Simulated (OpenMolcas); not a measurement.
**Multiconfigurational calculation for Ni⁴⁺**

System: Ni⁴⁺, among 6 point charges of −1 e at 1.9 Å, octahedron (Oh), whose field is part of the energies.
Method: state-averaged SS-CASPT2, IPEA shift 0.25, imaginary shift 0.1 hartree, closed shells 3s 3p correlated, active space 6 electrons in the shell 3d, basis ANO-RCC-VTZP, DKH2 scalar Hamiltonian, spin-orbit coupling by RASSI with atomic mean-field integrals (OpenMolcas).

### Output (extracts)
```
--- CASPT2 ---
Orbital specifications:
      -----------------------

      Symmetry species                           1   2
                                                ag  au
      Frozen orbitals                            2   3
      Inactive orbitals                          1   3
      Active orbitals                            5   0
      Secondary orbitals                        22  23
      Deleted orbitals                           0   0
      Number of basis functions                 30  29
Type of calculation                        SS-CASPT2
      Fock operator                              state-specific
      IPEA shift                                 0.25
      Real shift                                 0.00
      Imaginary shift                            0.10
      The input orbitals will be transformed to quasi-canonical
Reference energy:       -1521.7487039526
      E2 (Non-variational):      -0.4568331835
      Shift correction:          -0.0000456161
      E2 (Variational):          -0.4568787996
      Total energy:           -1522.2055827522
      Residual norm:              0.0000003927
      Reference weight:           0.96094
      Contributions to the CASPT2 correlation energy
      Active & Virtual Only:         -0.1242030072
      One Inactive Excited:          -0.2337610704
      Two Inactive Excited:          -0.0988691059
Reference energy:       -1521.7487039526
      E2 (Non-variational):      -0.4568048349
      Shift correction:          -0.0000455842
      E2 (Variational):          -0.4568504191
      Total energy:           -1522.2055543717
      Residual norm:              0.0000003899
      Reference weight:           0.96095
      Contributions to the CASPT2 correlation energy
      Active & Virtual Only:         -0.1242015843
      One Inactive Excited:          -0.2337511574
      Two Inactive Excited:          -0.0988520932
::    CASPT2 Root  1     Total energy:  -1522.20558275
::    CASPT2 Root  2     Total energy:  -1522.20555437
::    CASPT2 Root  3     Total energy:  -1522.20558242
::    CASPT2 Root  4     Total energy:  -1522.19961377
::    CASPT2 Root  5     Total energy:  -1522.19960321
--- CASPT2 ---
Orbital specifications:
      -----------------------

      Symmetry species                           1   2
                                                ag  au
      Frozen orbitals                            2   3
      Inactive orbitals                          1   3
      Active orbitals                            5   0
      Secondary orbitals                        22  23
      Deleted orbitals                           0   0
      Number of basis functions                 30  29
Type of calculation                        SS-CASPT2
      Fock operator                              state-specific
      IPEA shift                                 0.25
      Real shift                                 0.00
      Imaginary shift                            0.10
      The input orbitals will be transformed to quasi-canonical
Reference energy:       -1521.6170346771
      E2 (Non-variational):      -0.4638438570
      Shift correction:          -0.0000446185
      E2 (Variational):          -0.4638884754
      Total energy:           -1522.0809231525
      Residual norm:              0.0000001320
      Reference weight:           0.96058
      Contributions to the CASPT2 correlation energy
      Active & Virtual Only:         -0.1257448372
      One Inactive Excited:          -0.2454728584
      Two Inactive Excited:          -0.0926261614
Reference energy:       -1521.6170346771
      E2 (Non-variational):      -0.4638392597
      Shift correction:          -0.0000445868
      E2 (Variational):          -0.4638838465
      Total energy:           -1522.0809185236
      Residual norm:              0.0000001308
      Reference weight:           0.96059
      Contributions to the CASPT2 correlation energy
      Active & Virtual Only:         -0.1257165981
      One Inactive Excited:          -0.2455462931
      Two Inactive Excited:          -0.0925763686
::    CASPT2 Root  1     Total energy:  -1522.08092315
::    CASPT2 Root  2     Total energy:  -1522.08091852
::    CASPT2 Root  3     Total energy:  -1522.08086350
::    CASPT2 Root  4     Total energy:  -1522.07948166
::    CASPT2 Root  5     Total energy:  -1522.07949748
::    CASPT2 Root  6     Total energy:  -1522.07948227
::    CASPT2 Root  7     Total energy:  -1522.07774641
::    CASPT2 Root  8     Total energy:  -1522.07773403
::    CASPT2 Root  9     Total energy:  -1522.07774098
::    CASPT2 Root 10     Total energy:  -1522.07662574
::    CASPT2 Root 11     Total energy:  -1522.07675908
::    CASPT2 Root 12     Total energy:  -1522.08016134
::    CASPT2 Root 13     Total energy:  -1522.08016423
::    CASPT2 Root 14     Total energy:  -1522.08017417
::    CASPT2 Root 15     Total energy:  -1522.06945139
::    CASPT2 Root 16     Total energy:  -1522.06932303
::    CASPT2 Root 17     Total energy:  -1522.06937063
::    CASPT2 Root 18     Total energy:  -1522.06914080
::    CASPT2 Root 19     Total energy:  -1522.06927399
::    CASPT2 Root 20     Total energy:  -1522.06922144
::    CASPT2 Root 21     Total energy:  -1522.06759697
::    CASPT2 Root 22     Total energy:  -1522.05381792
::    CASPT2 Root 23     Total energy:  -1522.05381309
::    CASPT2 Root 24     Total energy:  -1522.05379545
::    CASPT2 Root 25     Total energy:  -1522.05051961
::    CASPT2 Root 26     Total energy:  -1522.05023115
::    CASPT2 Root 27     Total energy:  -1522.04852122
::    CASPT2 Root 28     Total energy:  -1522.04854949
::    CASPT2 Root 29     Total energy:  -1522.04894392
::    CASPT2 Root 30     Total energy:  -1522.04805271
--- CASPT2 ---
Orbital specifications:
      -----------------------

      Symmetry species                           1   2
                                                ag  au
      Frozen orbitals                            2   3
      Inactive orbitals                          1   3
      Active orbitals                            5   0
      Secondary orbitals                        22  23
      Deleted orbitals                           0   0
      Number of basis functions                 30  29
Type of calculation                        SS-CASPT2
      Fock operator                              state-specific
      IPEA shift                                 0.25
      Real shift                                 0.00
      Imaginary shift                            0.10
      The input orbitals will be transformed to quasi-canonical
Reference energy:       -1521.5534866827
      E2 (Non-variational):      -0.4618894635
      Shift correction:          -0.0000425155
      E2 (Variational):          -0.4619319790
      Total energy:           -1522.0154186617
      Residual norm:              0.0000000777
      Reference weight:           0.96140
      Contributions to the CASPT2 correlation energy
      Active & Virtual Only:         -0.1252733455
      One Inactive Excited:          -0.2454683528
      Two Inactive Excited:          -0.0911477652
Reference energy:       -1521.5516454976
      E2 (Non-variational):      -0.4650445313
      Shift correction:          -0.0000441649
      E2 (Variational):          -0.4650886962
      Total energy:           -1522.0167341939
      Residual norm:              0.0000000919
      Reference weight:           0.96072
      Contributions to the CASPT2 correlation energy
      Active & Virtual Only:         -0.1259800794
      One Inactive Excited:          -0.2489212718
      Two Inactive Excited:          -0.0901431801
::    CASPT2 Root  1     Total energy:  -1522.01541866
::    CASPT2 Root  2     Total energy:  -1522.01673419
::    CASPT2 Root  3     Total energy:  -1522.01719913
::    CASPT2 Root  4     Total energy:  -1522.01688045
::    CASPT2 Root  5     Total energy:  -1522.01586441
::    CASPT2 Root  6     Total energy:  -1522.01586479
::    CASPT2 Root  7     Total energy:  -1522.01585603
::    CASPT2 Root  8     Total energy:  -1522.01359547
::    CASPT2 Root  9     Total energy:  -1522.01226054
::    CASPT2 Root 10     Total energy:  -1522.01252180
::    CASPT2 Root 11     Total energy:  -1522.01210125
::    CASPT2 Root 12     Total energy:  -1522.01209791
::    CASPT2 Root 13     Total energy:  -1522.01178051
::    CASPT2 Root 14     Total energy:  -1522.01377220
::    CASPT2 Root 15     Total energy:  -1522.01120668
::    CASPT2 Root 16     Total energy:  -1522.01124367
::    CASPT2 Root 17     Total energy:  -1522.01161382
::    CASPT2 Root 18     Total energy:  -1522.01094203
::    CASPT2 Root 19     Total energy:  -1522.01065835
::    CASPT2 Root 20     Total energy:  -1522.00473103
::    CASPT2 Root 21     Total energy:  -1522.00463148
::    CASPT2 Root 22     Total energy:  -1522.00478240
::    CASPT2 Root 23     Total energy:  -1521.98559663
::    CASPT2 Root 24     Total energy:  -1521.98208128
::    CASPT2 Root 25     Total energy:  -1521.98208767
::    CASPT2 Root 26     Total energy:  -1521.98217177
::    CASPT2 Root 27     Total energy:  -1521.97656204
::    CASPT2 Root 28     Total energy:  -1521.97657664
::    CASPT2 Root 29     Total energy:  -1521.93956071
::    CASPT2 Root 30     Total energy:  -1521.93733577
```

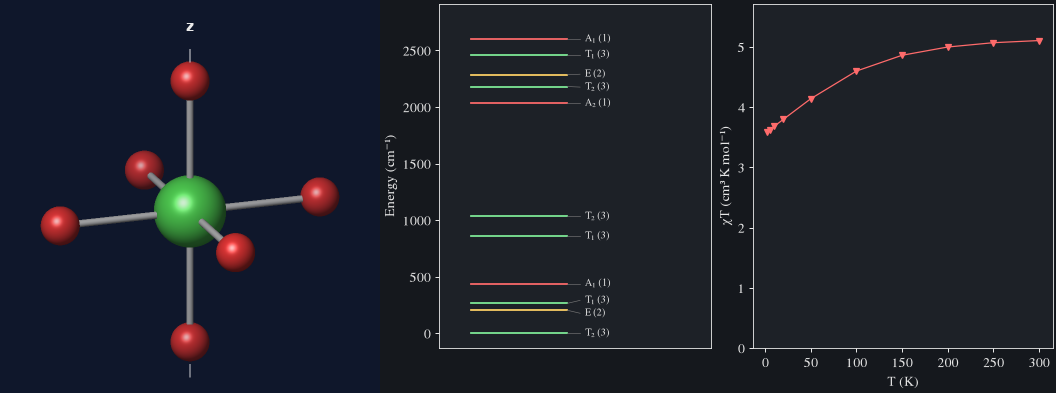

**Figure 1.** Ni⁴⁺ (3d⁶) among 6 point charges of −1 e at 1.9 Å, arranged as: octahedron (Oh), with its levels and susceptibility. Labels give the representation in O, Td, D4 or D3 as the site allows (double group for half-integer spin) where it could be assigned and, in brackets, the degeneracy; spin-free states, where drawn, share the zero of the spin-orbit levels. Powder susceptibility by Van Vleck's formula. The ground level is T₂, 3-fold degenerate, 100 % from states of spin multiplicity 5. The next level lies at 204 cm⁻¹ (E). χT is 3.59 cm³ K mol⁻¹ at 2 K and 5.10 at 300 K, an effective moment of 6.39 μB.

### The input
```
&GATEWAY
Coord
1

Ni 0.0 0.0 0.0
Basis=ANO-RCC-VTZP
Group=XYZ
NoMove
AngMom=0.0 0.0 0.0
AMFI
XField
3 Angstrom 0
1.900000 0.000000 0.000000 -1.000000
0.000000 1.900000 0.000000 -1.000000
0.000000 0.000000 1.900000 -1.000000
&SEWARD
&RASSCF
FileOrb=start.orb
Symmetry=1
Spin=5
nActEl=6 0 0
Inactive=3 6
Ras2=5 0
CIRoot=5 5 1
SDav=5
CIMx=300
Iter=120 100
PrWF=0.3
OrbListing=Nothing
MaxOrb=0
>>> COPY $Project.JobIph JOB001
&RASSCF
FileOrb=start.orb
Symmetry=1
Spin=3
nActEl=6 0 0
Inactive=3 6
Ras2=5 0
CIRoot=45 45 1
SDav=45
CIMx=300
Iter=120 100
PrWF=0.3
OrbListing=Nothing
MaxOrb=0
>>> COPY $Project.JobIph JOB002
&RASSCF
FileOrb=start.orb
Symmetry=1
Spin=1
nActEl=6 0 0
Inactive=3 6
Ras2=5 0
CIRoot=50 50 1
SDav=50
CIMx=300
Iter=120 100
PrWF=0.3
OrbListing=Nothing
MaxOrb=0
>>> COPY $Project.JobIph JOB003
&RASSI
NrOfJobIphs=3 5 45 50
1 2 3 4 5
1 2 3 4 5 6 7 8 9 10 11 12 13 14 15 16 17 18 19 20 21 22 23 24 25 26 27
28 29 30 31 32 33 34 35 36 37 38 39 40 41 42 43 44 45
1 2 3 4 5 6 7 8 9 10 11 12 13 14 15 16 17 18 19 20 21 22 23 24 25 26 27
28 29 30 31 32 33 34 35 36 37 38 39 40 41 42 43 44 45 46 47 48 49 50
IphNames
JOB001
JOB002
JOB003
EJob
SpinOrbit
DIPRint=1.0
SOCoupling=1000.0
Subsets=2
Property=9
'ANGMOM' 1 'ANGMOM' 2 'ANGMOM' 3 'MLTPL  1' 1 'MLTPL  1' 2 'MLTPL  1' 3
'AMFI' 1 'AMFI' 2 'AMFI' 3
SOProperty=3
'ANGMOM' 1 'ANGMOM' 2 'ANGMOM' 3
>>> COPY JOB001 $Project.JobIph
&CASPT2
Multistate=5 1 2 3 4 5
NoMult
Frozen=2 3
IPEA=0.25
Imaginary=0.1
MaxIter=60
WThr=0.0 0.3 0.05
PrWF=0.5
NoMix
>>> COPY JOB002 $Project.JobIph
&CASPT2
Multistate=45 1 2 3 4 5 6 7 8 9 10 11 12 13 14 15 16 17 18 19 20 21 22
23 24 25 26 27 28 29 30 31 32 33 34 35 36 37 38 39 40 41 42 43 44 45
NoMult
Frozen=2 3
IPEA=0.25
Imaginary=0.1
MaxIter=60
WThr=0.0 0.3 0.05
PrWF=0.5
NoMix
>>> COPY JOB003 $Project.JobIph
&CASPT2
Multistate=50 1 2 3 4 5 6 7 8 9 10 11 12 13 14 15 16 17 18 19 20 21 22
23 24 25 26 27 28 29 30 31 32 33 34 35 36 37 38 39 40 41 42 43 44 45 46
47 48 49 50
NoMult
Frozen=2 3
IPEA=0.25
Imaginary=0.1
MaxIter=60
WThr=0.0 0.3 0.05
PrWF=0.5
NoMix
```

The file start.orb holds starting orbitals from an earlier step. A driver script formed the levels outside the program, from RASSI's spin-orbit matrix and the CASPT2 energies (for multi-state variants, the effective Hamiltonian), averaged over the components of each term or state. The log and the time are those of the CASPT2 step.

Launched with:
```bash
OMP_NUM_THREADS=1 MOLCAS_MEM=1689 MOLCAS_PROJECT=a pymolcas a.inp > a.log  # once for each step of the input, in one work folder
```

### Results in brief

- outcome: converged; degenerate states are split by up to 244 cm⁻¹
- energy of the lowest spin-free term: −1522.20557 hartree
- energy of the lowest spin-orbit level: −1522.20909 hartree
- CASPT2 correlation energy: −0.4569 hartree
- largest spread among components of a term: 243.5 cm⁻¹
- lowest reference weight: 0.950
- hardware: 1 thread of Arm Neoverse V1, 24 GiB of memory available, shared host
- wall time: 12 s

### Remarks

The components of ³T1, which symmetry makes degenerate, are split by 244 cm⁻¹ in CASPT2, and those of 11 more by over 50 cm⁻¹. This is an artefact; the levels of such states rest on averages and are uncertain by about as much. Limits: point charges lack covalency, field too small at true ligand charges; small active space favours high spin, ground spin may be wrong.
